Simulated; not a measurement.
**Geometry relaxation, with input and output: WSe$_{3}$ (part 1 of 3)**

- system: WSe$_{3}$ (P6/mmm, 12 atoms in the cell)
- method: DFT PBE+U, scalar-relativistic, plane waves, PAW, Ueff = 6.2 eV on W d, spin-polarised

The structure was made by swapping elements on the sites of another compound; it need not be a known phase. It belongs to a series of runs on one base structure; here: O -> Se on all its sites, cell and atoms relaxed. Figures and captions count atoms from 1; the log counts them from 0 in places.

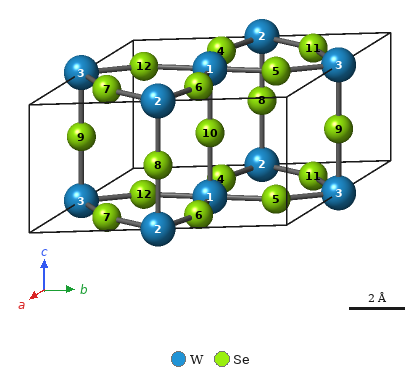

**Figure 1.** The starting structure (ball-and-stick view of the cell of the calculation, seen slightly off an axis; atoms are numbered from 1 in the order of the input). Near neighbours in the crystal (not all of them lie inside the picture): W has 6 Se at 2.44 Å; Se has 2 W at 2.44 Å.

### Results in brief

```tsv
quantity	value
outcome	converged
space group (tolerance 0.01 Å)	P6/mmm (191)
electrons treated	186
free energy	−80354.1687 eV
Fermi energy	4.709 eV
gap on the k-point mesh	none (metallic)
net moment of the cell	0.31 μB
integrated absolute moment	15.03 μB
pressure	0.14 GPa
final volume	411.69 Å³
largest force (length of the vector) at the end	0.009 eV/Å
final cell	a = 9.681 Å, b = 9.681 Å, c = 5.072 Å, α = 90.00°, β = 90.00°, γ = 120.00°
hardware	2 threads of Intel Xeon @ 2.90GHz (Ice Lake), 32 GiB of memory available, shared host
wall time	5.8 min (CPU time 11 min)
peak memory	1.6 GiB
```

### Notes

The electronic state found may not be the lowest one. Spin–orbit coupling is left out, which matters for W.

### The input
```yaml
crystal:
  lattice:
    - [9.4754841037, 0.0, 0.0]
    - [-4.7377420519, 8.206009947, 0.0]
    - [0.0, 0.0, 4.872065107]
  atoms:
    - { symbol: W, position: [0.5, 0.5, 0.0], spin: 1.47 }
    - { symbol: W, position: [0.0, 0.5, 0.0], spin: 1.47 }
    - { symbol: W, position: [0.5, 0.0, 0.0], spin: 1.47 }
    - { symbol: Se, position: [0.2142446474, 0.4284892949, 0.0], spin: -0.38 }
    - { symbol: Se, position: [0.5715107051, 0.7857553526, 0.0], spin: -0.38 }
    - { symbol: Se, position: [0.7857553526, 0.5715107051, 0.0], spin: -0.38 }
    - { symbol: Se, position: [0.7857553526, 0.2142446474, 0.0], spin: -0.38 }
    - { symbol: Se, position: [0.0, 0.5, 0.5], spin: -0.32 }
    - { symbol: Se, position: [0.5, 0.0, 0.5], spin: -0.32 }
    - { symbol: Se, position: [0.5, 0.5, 0.5], spin: -0.32 }
    - { symbol: Se, position: [0.2142446474, 0.7857553526, 0.0], spin: -0.38 }
    - { symbol: Se, position: [0.4284892949, 0.2142446474, 0.0], spin: -0.38 }
basis:
  ecutwfc: 420
kpoints:
  mp_grid: { grid: [3, 3, 4] }
hamiltonian:
  xc: pbe
  hubbard: { sites: [{ species: W, l: d, u_eff: 6.2 }] }
scf:
  occupations: { method: gaussian, width: 0.1 }
output:
  forces: true
  stress: true
  eigenvalues: true
  populations: true
magnetization:
  spin_polarized: true
relax:
  adjacent_minimum: "off"
  f_tol: 0.05
  max_steps: 60
  cell: { stress_tol: 0.5 }
```

Launched with:
```bash
dft run input.yaml --threads 2 --pin off --max-ram 5120MiB --backend cpu --events-out ev --progress --plain --runs-dir out
```

### Log
```
W: projections on atomic orbitals take those of the free atom [Kr 4d10 4f14] 5s2 5p6 5d4 6s2, of charge +0.00 (hamiltonian.pseudopotentials.projection_atoms); the dataset's partial waves leave at most 6.5e-5 of an orbital's norm unspanned inside its sphere
Se: projections on atomic orbitals take those of the free atom [Ar] 3d10 4s2 4p4, of charge +0.00 (hamiltonian.pseudopotentials.projection_atoms); the dataset's partial waves leave at most 2.3e-6 of an orbital's norm unspanned inside its sphere
Engine: dft, x86_64-unknown-linux-gnu
Pseudopotentials: kind: paw
Pseudopotential: W, paw, valence charge 14, recommended cutoff 420 eV (normal), W.paw
Pseudopotential: Se, paw, valence charge 16, recommended cutoff 420 eV (normal), Se.paw
Functional definition: PBE
  parameter kappa = 0.804
  parameter beta = 0.06672455060314922
  exchange = pbe_x(kappa = kappa, mu = beta*pi^2/3)
  correlation = pbe_c(beta = beta)
Crystal: 12 atoms, lattice volume = 378.832 Å³
Basis set: ecut = 420 eV, 7409 PW (Γ), exchange–correlation on 128×128×72 points (8 copies of the dense FFT grid, shifted against one another)
Bands: 117, of which v1, the nominal top of the filled ones, is band 93 counted from 1 (92 counted from 0)
Symmetry: 24 space group operations
Space group: P6/mmm (ITA 191), of the structure as read, at distance tolerance 7.2e-5 Å
Magnetic group: BNS 191.233 (UNI 1463), of the structure as read, at distance tolerance 7.2e-5 Å
k-points: 9 of 36
Non-local potential: W, projectors of the file, l = 0: 3, l = 1: 2, l = 2: 2, l = 3: 1
Non-local potential: Se, projectors of the file, l = 0: 2, l = 1: 2, l = 2: 3, l = 3: 1
PAW form: soft (Blöchl's): semilocal exchange-correlation on the pseudo side does not see the compensation charge
PAW one-centre angular grid: W, 590 points (default); XC on 64 Gauss nodes
PAW one-centre angular grid: Se, 590 points (default); XC on 64 Gauss nodes
Initial density: superposition of atomic densities (chi_scale 0.1, normalization cell)
Starting moments: Σ|m| = 7.65 μB on 12 of 12 sites
Initial wavefunctions: pseudopotential atomic-orbital guess
Functional: x = pbe(κ = 0.804, μ = 0.2195149727645171), c = pbe(β = 0.06672455060314922)
SCF iter   1: F=—  HF=-80352.310121 eV  |F-HF|=—  |Δ(HF+E_count)|=         —  Δρ=2.36e-2 (↑2.36e-2 ↓2.03e-2)  dr2=1.14e1  dr2_m=6.77e-2  M=0.520 μB ∫|m|=5.909 μB  β_m=0.30  ethr=3.10e-3  ⟨swp⟩=5.9  Hψ=7493  notcnv=0  defer=33
preconditioner: auto → none  [metal: Δε(μ)=0.085 eV  Ē_g=9.820 eV  σ=0.100 eV  W_gap=0.44  n_scr=98 (ndim 8)  ℏωp=16.2 eV  f_vac=0.259  D(μ)=5.15/eV (n_scr^D=32)  sad-step TF]
SCF iter   2: F=—  HF=-80350.781089 eV  |F-HF|=—  |Δ(HF+E_count)|=    1.53e0  Δρ=1.22e-2 (↑1.05e-2 ↓1.22e-2)  dr2=2.06e0  dr2_m=2.98e-2  M=1.017 μB ∫|m|=6.492 μB  β_m=1.00  ethr=3.10e-3  ⟨swp⟩=2.4  Hψ=2762  notcnv=0  defer=213
SCF iter   3: F=—  HF=-80350.757931 eV  |F-HF|=—  |Δ(HF+E_count)|=   2.32e-2  Δρ=5.55e-3 (↑4.99e-3 ↓5.55e-3)  dr2=2.31e-1  dr2_m=2.65e-2  M=1.225 μB ∫|m|=7.215 μB  β_m=1.00  ethr=1.11e-3  ⟨swp⟩=2.1  Hψ=2498  notcnv=0  defer=256
SCF iter   4: F=—  HF=-80351.048325 eV  |F-HF|=—  |Δ(HF+E_count)|=   2.90e-1  Δρ=2.27e-3 (↑2.27e-3 ↓2.10e-3)  dr2=2.07e-2  dr2_m=8.58e-3  M=1.252 μB ∫|m|=7.715 μB  β_m=1.00  ethr=1.24e-4  ⟨swp⟩=2.2  Hψ=2968  notcnv=0  defer=254
SCF iter   5: F=—  HF=-80351.265621 eV  |F-HF|=—  |Δ(HF+E_count)|=   2.17e-1  Δρ=2.68e-3 (↑2.68e-3 ↓8.57e-4)  dr2=4.01e-2  dr2_m=7.33e-3  M=1.272 μB ∫|m|=8.168 μB  β_m=1.00  ethr=1.11e-5  ⟨swp⟩=2.0  Hψ=3341  notcnv=0  defer=256
SCF iter   6: F=—  HF=-80351.415627 eV  |F-HF|=—  |Δ(HF+E_count)|=   1.50e-1  Δρ=1.78e-3 (↑1.78e-3 ↓5.29e-4)  dr2=1.46e-2  dr2_m=3.80e-3  M=1.270 μB ∫|m|=8.502 μB  β_m=1.00  ethr=1.11e-5  ⟨swp⟩=2.1  Hψ=3549  notcnv=0  defer=256
SCF iter   7: F=—  HF=-80351.518184 eV  |F-HF|=—  |Δ(HF+E_count)|=   1.03e-1  Δρ=8.79e-4 (↑8.79e-4 ↓8.17e-4)  dr2=8.47e-4  dr2_m=2.12e-3  M=1.246 μB ∫|m|=8.772 μB  β_m=0.30  ethr=7.85e-6  ⟨swp⟩=2.1  Hψ=3297  notcnv=0  defer=256
Mixer restart at iter 7: flushing history
spin-set hold released at iteration 7 (site moments contracting): the magnetisation degrees of freedom join the quasi-Newton model from the next iteration; the mixer history was flushed
SCF iter   8: F=—  HF=-80352.253106 eV  |F-HF|=—  |Δ(HF+E_count)|=         —  Δρ=6.68e-3 (↑6.68e-3 ↓3.95e-3)  dr2=4.18e-2  dr2_m=9.21e-2  M=1.243 μB ∫|m|=10.255 μB  β_m=1.00  ethr=4.55e-7  ⟨swp⟩=2.8  Hψ=3154  notcnv=0  defer=256
Mixer restart at iter 8: flushing history
SCF iter   9: F=—  HF=-80351.830977 eV  |F-HF|=—  |Δ(HF+E_count)|=   4.22e-1  Δρ=1.27e-3 (↑1.27e-3 ↓1.24e-3)  dr2=4.64e-2  dr2_m=9.37e-4  M=1.234 μB ∫|m|=10.411 μB  β_m=0.30  ethr=2.69e-5  ⟨swp⟩=2.6  Hψ=4256  notcnv=0  defer=261
SCF iter  10: F=—  HF=-80351.821829 eV  |F-HF|=—  |Δ(HF+E_count)|=   9.15e-3  Δρ=8.14e-4 (↑8.14e-4 ↓4.75e-4)  dr2=4.76e-3  dr2_m=9.15e-4  M=1.291 μB ∫|m|=10.472 μB  β_m=0.29  ethr=2.49e-5  ⟨swp⟩=2.1  Hψ=2729  notcnv=0  defer=258
SCF iter  11: F=—  HF=-80351.822404 eV  |F-HF|=—  |Δ(HF+E_count)|=   5.75e-4  Δρ=4.85e-4 (↑4.85e-4 ↓4.78e-4)  dr2=4.60e-4  dr2_m=6.20e-4  M=1.271 μB ∫|m|=10.501 μB  β_m=0.40  ethr=2.56e-6  ⟨swp⟩=2.1  Hψ=2430  notcnv=0  defer=256
Mixer restart at iter 11: flushing history
SCF iter  12: F=—  HF=-80350.954369 eV  |F-HF|=—  |Δ(HF+E_count)|=         —  Δρ=2.31e-3 (↑2.31e-3 ↓2.90e-4)  dr2=8.08e-3  dr2_m=4.25e-3  M=1.215 μB ∫|m|=10.466 μB  β_m=1.00  ethr=2.47e-7  ⟨swp⟩=3.6  Hψ=4428  notcnv=0  defer=256
Mixer restart at iter 12: flushing history
SCF iter  13: F=—  HF=-80351.806881 eV  |F-HF|=—  |Δ(HF+E_count)|=   8.53e-1  Δρ=1.84e-3 (↑1.84e-3 ↓4.07e-4)  dr2=3.52e-2  dr2_m=2.12e-3  M=1.241 μB ∫|m|=10.577 μB  β_m=0.40  ethr=2.69e-5  ⟨swp⟩=2.2  Hψ=2882  notcnv=0  defer=252
SCF iter  14: F=—  HF=-80351.814429 eV  |F-HF|=—  |Δ(HF+E_count)|=   7.55e-3  Δρ=1.29e-3 (↑1.29e-3 ↓6.64e-4)  dr2=2.44e-2  dr2_m=7.51e-4  M=1.233 μB ∫|m|=10.520 μB  β_m=0.35  ethr=1.89e-5  ⟨swp⟩=2.0  Hψ=2602  notcnv=0  defer=252
SCF iter  15: F=—  HF=-80351.813416 eV  |F-HF|=—  |Δ(HF+E_count)|=   1.01e-3  Δρ=8.92e-4 (↑8.92e-4 ↓1.49e-4)  dr2=1.16e-3  dr2_m=7.60e-4  M=1.240 μB ∫|m|=10.581 μB  β_m=0.26  ethr=1.31e-5  ⟨swp⟩=2.0  Hψ=2352  notcnv=0  defer=250
SCF iter  16: F=—  HF=-80351.819717 eV  |F-HF|=—  |Δ(HF+E_count)|=   6.30e-3  Δρ=7.13e-4 (↑7.13e-4 ↓1.25e-4)  dr2=1.32e-3  dr2_m=4.98e-4  M=1.252 μB ∫|m|=10.619 μB  β_m=0.41  ethr=6.23e-7  ⟨swp⟩=2.2  Hψ=2584  notcnv=0  defer=250
SCF iter  17: F=—  HF=-80351.826970 eV  |F-HF|=—  |Δ(HF+E_count)|=   7.25e-3  Δρ=2.45e-4 (↑2.45e-4 ↓1.89e-4)  dr2=2.58e-4  dr2_m=1.38e-4  M=1.248 μB ∫|m|=10.709 μB  β_m=0.47  ethr=6.23e-7  ⟨swp⟩=2.5  Hψ=3611  notcnv=0  defer=250
SCF iter  18: F=—  HF=-80351.827540 eV  |F-HF|=—  |Δ(HF+E_count)|=   5.70e-4  Δρ=1.05e-4 (↑1.05e-4 ↓1.03e-4)  dr2=3.64e-6  dr2_m=3.60e-5  M=1.250 μB ∫|m|=10.751 μB  β_m=0.74  ethr=1.39e-7  ⟨swp⟩=2.1  Hψ=2866  notcnv=0  defer=250
SCF iter  19: F=—  HF=-80351.827721 eV  |F-HF|=—  |Δ(HF+E_count)|=   1.81e-4  Δρ=6.26e-5 (↑6.26e-5 ↓3.95e-5)  dr2=1.10e-5  dr2_m=8.11e-6  M=1.245 μB ∫|m|=10.789 μB  β_m=0.84  ethr=1.96e-9  ⟨swp⟩=3.1  Hψ=4282  notcnv=0  defer=248
SCF iter  20: F=—  HF=-80351.827758 eV  |F-HF|=—  |Δ(HF+E_count)|=   3.73e-5  Δρ=2.78e-5 (↑2.78e-5 ↓1.69e-5)  dr2=1.26e-5  dr2_m=1.03e-6  M=1.242 μB ∫|m|=10.809 μB  β_m=0.74  ethr=1.96e-9  ⟨swp⟩=3.0  Hψ=4060  notcnv=0  defer=248
SCF iter  21: F=—  HF=-80351.827758 eV  |F-HF|=—  |Δ(HF+E_count)|=   2.48e-7  Δρ=1.19e-5 (↑1.19e-5 ↓9.06e-6)  dr2=1.09e-6  dr2_m=2.77e-7  M=1.240 μB ∫|m|=10.815 μB  β_m=0.74  ethr=1.96e-9  ⟨swp⟩=2.6  Hψ=3092  notcnv=0  defer=248
SCF iter  22: F=—  HF=-80351.827759 eV  |F-HF|=—  |Δ(HF+E_count)|=         —  Δρ=4.71e-6 (↑4.71e-6 ↓4.55e-6)  dr2=6.02e-8  dr2_m=5.88e-8  M=1.240 μB ∫|m|=10.818 μB  β_m=1.00  ethr=5.84e-10  ⟨swp⟩=2.1  Hψ=3217  notcnv=0  defer=248
Mixer restart at iter 22: flushing history
SCF iter  23: F=—  HF=-80351.306320 eV  |F-HF|=—  |Δ(HF+E_count)|=         —  Δρ=5.86e-3 (↑5.86e-3 ↓9.00e-4)  dr2=1.03e-1  dr2_m=2.94e-2  M=0.944 μB ∫|m|=10.670 μB  ethr=2.69e-5  ⟨swp⟩=2.1  Hψ=2607  notcnv=0  defer=254
Mixer restart at iter 23: flushing history
SCF iter  24: F=—  HF=-80351.827759 eV  |F-HF|=—  |Δ(HF+E_count)|=         —  Δρ=3.79e-6 (↑3.79e-6 ↓3.68e-6)  dr2=7.03e-8  dr2_m=3.72e-8  M=1.240 μB ∫|m|=10.817 μB  β_m=0.74  ethr=3.23e-11  ⟨swp⟩=3.5  Hψ=5426  notcnv=0  defer=220
SCF iter  25: F=—  HF=-80351.827759 eV  |F-HF|=—  |Δ(HF+E_count)|=   1.65e-7  Δρ=2.83e-6 (↑2.83e-6 ↓2.52e-6)  dr2=1.79e-7  dr2_m=1.16e-8  M=1.240 μB ∫|m|=10.817 μB  β_m=0.70  ethr=3.23e-11  ⟨swp⟩=2.2  Hψ=4076  notcnv=0  defer=219
SCF iter  26: F=—  HF=-80351.827759 eV  |F-HF|=—  |Δ(HF+E_count)|=   5.95e-8  Δρ=4.64e-6 (↑4.64e-6 ↓1.65e-6)  dr2=3.40e-7  dr2_m=1.61e-8  M=1.240 μB ∫|m|=10.818 μB  β_m=0.55  ethr=3.23e-11  ⟨swp⟩=2.9  Hψ=3834  notcnv=0  defer=219
SCF iter  27: F=-80351.827759 eV  HF=-80351.827759 eV  |F-HF|=8.18e-9  |Δ(HF+E_count)|=   2.19e-8  Δρ=1.04e-6 (↑1.04e-6 ↓8.97e-7)  dr2=1.58e-8  dr2_m=1.74e-9  M=1.240 μB ∫|m|=10.818 μB  ethr=3.23e-11  ⟨swp⟩=10.5  Hψ=9838  notcnv=0
SCF 1 converged in 27 iterations: F = -80351.827759 eV  dr2 = 1.58e-8
  greatest PAW one-centre occupation: 1.000 electrons in one spin orbital (limit 2), on the Se atom at site 7 (counted from 0), in its partial waves of l = 2
relax step   1: F+E_penalty+E_count = -80351.82775894 eV  Δ(F+E_penalty+E_count) = +0.000e0 eV  max|allowed force component| = 1.274e0 eV/Å  Δτ_max = 0.0000 Å  P = +8.496 GPa  Ω = 378.832 Å³  (27 SCF iters, dr2 threshold 1.00e-7 eV, accepted)
Crystal: 12 atoms, lattice volume = 420.616 Å³
Basis set: ecut = 420 eV, 8285 PW (Γ), exchange–correlation on 128×128×72 points (8 copies of the dense FFT grid, shifted against one another)
Initial density: handed on by an earlier stage of this run
Starting moments: Σ|m| = 7.65 μB on 12 of 12 sites; this step starts from the density that it was given
Initial wavefunctions: those handed on with the density
iter 1 solved again at ethr=3.70e-4 eV; its pass at ethr=3.10e-3 eV (dr2=6.89e-1 eV) is discarded
```
